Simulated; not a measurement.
# ³⁹K MAS NMR of KH₂PO₄ at two fields

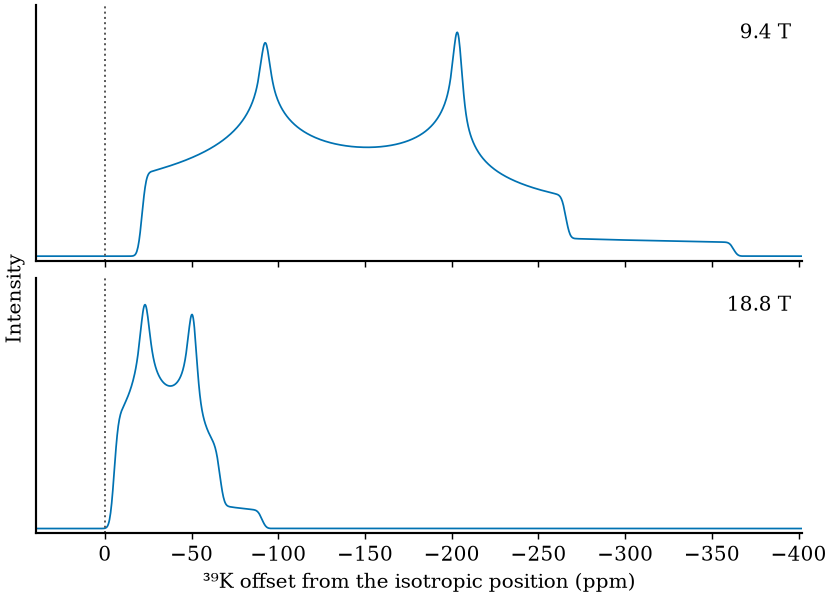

KH₂PO₄ (space group Fdd2, No. 43). The field gradients at the nuclei come from a PBEsol calculation by the program. ³⁹K has spin 3/2. Drawn is its central transition under fast spinning, to second order in the quadrupolar coupling, with 4.5 ppm of broadening; dotted lines mark the isotropic shift.

| site | neighbours | atoms in the computed cell | C_Q (MHz) | η |
| --- | --- | --- | --- | --- |
| K | eight O at 2.79 to 2.89 Å | 2 | 1.41 | 0.35 |

The steps and horns of the line aren't separate sites; they belong to crystallites turned differently against the field. The second-order effect pulls the line to the right of its isotropic position, the centre of gravity of K by 147.9 ppm at 9.4 T and by 37.0 ppm at 18.8 T. In ppm it falls with the square of the field, so the width shrinks by the same factor, 4.0. NMR of KH₂PO₄ has been measured on another structure (I4̄2d).

Run time: 4 s on 4 threads of Intel Xeon 6975P-C (Granite Rapids), shared host (SCF and fields at the nuclei, PBEsol, KPH2O4, 16 atoms, k-mesh 4×4×4, cutoff 420 eV).
